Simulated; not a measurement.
# Relaxation around an H vacancy in MgH₂

An H vacancy in MgH₂, a crystal with space group Pbcn: neutral, in a supercell of 71 atoms whose total spin moment was set to 1 μB. The atoms were relaxed with PBEsol.

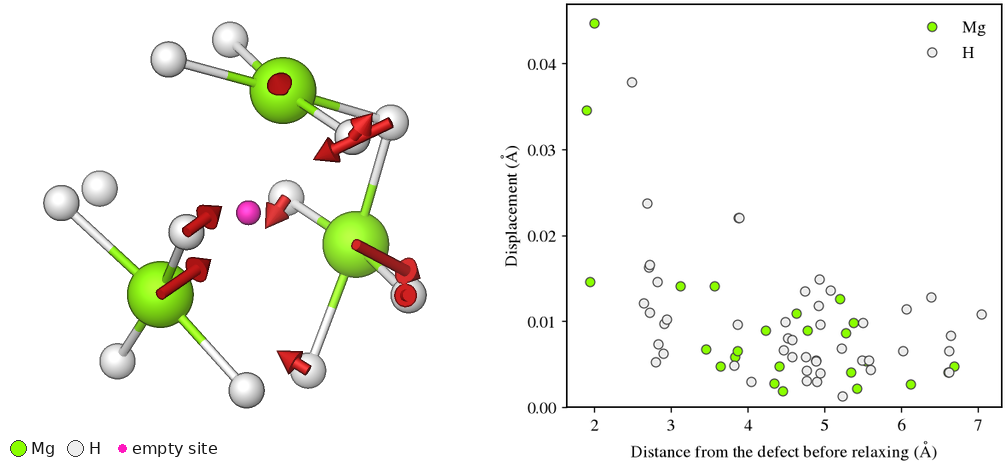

Left: the surroundings of the defect before relaxing, with arrows 34 times as long as the displacements. Right: how far each atom moves.

The nearest neighbours of the empty site are three Mg. Some of them move toward it and others away: Mg from 1.90–2.00 Å to 1.87–2.04 Å. The largest displacement is 0.04 Å; beyond 3.5 Å, half the shortest distance between a defect and its periodic image, no atom moves by more than 0.03 Å.

Cost of the run (relaxation of atoms, PBEsol, spin-polarised, Mg24H47, 71 atoms, k-mesh 1×1×1, cutoff 420 eV): 68 s of wall time on 2 threads of Arm Neoverse V2, shared host.
